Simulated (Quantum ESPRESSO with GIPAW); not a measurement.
# KNbF₆: ¹⁹F shift tensor and powder pattern

KNbF₆ in the tetragonal space group P4₂/mcm. Shieldings were computed by the GIPAW method with PBEsol in Quantum ESPRESSO, after the atoms had been relaxed in the given cell. The plot shows what one of the F sites, F(1), would give in a powder that doesn't spin, from the shielding tensor alone; couplings to other nuclei are left out, and 10 ppm of broadening is added. No reference line is used, so all values count from the isotropic shift.

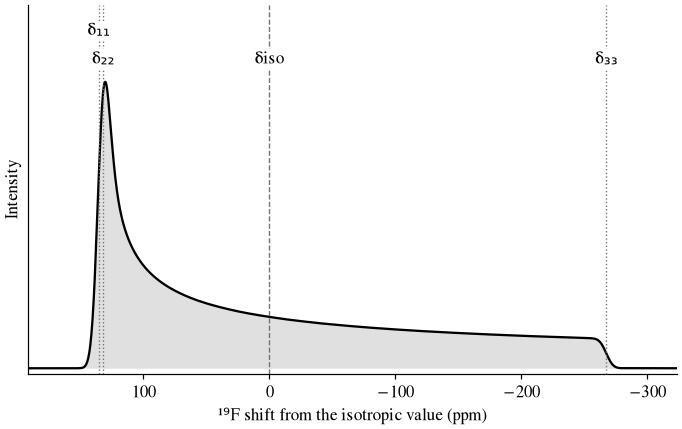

## Questions

1. At which shifts do the tensor's principal values lie?
2. Where would the line stand under fast magic-angle spinning?
3. How large is the span?

## Answers

1. 135.5, 131.9 and −267.4 ppm: the two ends and the peak between them.
2. At zero, their mean.
3. 402.9 ppm.

F(1) has one Nb and one K at 1.90 to 2.60 Å. The most shielded direction (δ₃₃) points along the short bond to Nb. Whether KNbF₆ takes this structure at room conditions isn't tested here.

Measured cost of this study's runs, whether or not they are used above (PBEsol, KNbF6, 16 atoms, k-mesh 3×3×2, cutoff 55 Ry), all on 4 MPI ranks of Intel Xeon Platinum 8488C (Sapphire Rapids), shared host:

| program | run | wall time |
| --- | --- | --- |
| Quantum ESPRESSO's pw.x | SCF | 53 s |
| Quantum ESPRESSO's gipaw.x | NMR shieldings | 4.8 min |

Each time is that of one step. Some steps read the files of earlier runs, which need not all be listed here.

[This study's Quantum ESPRESSO runs used a patched development version (8.0dev).]
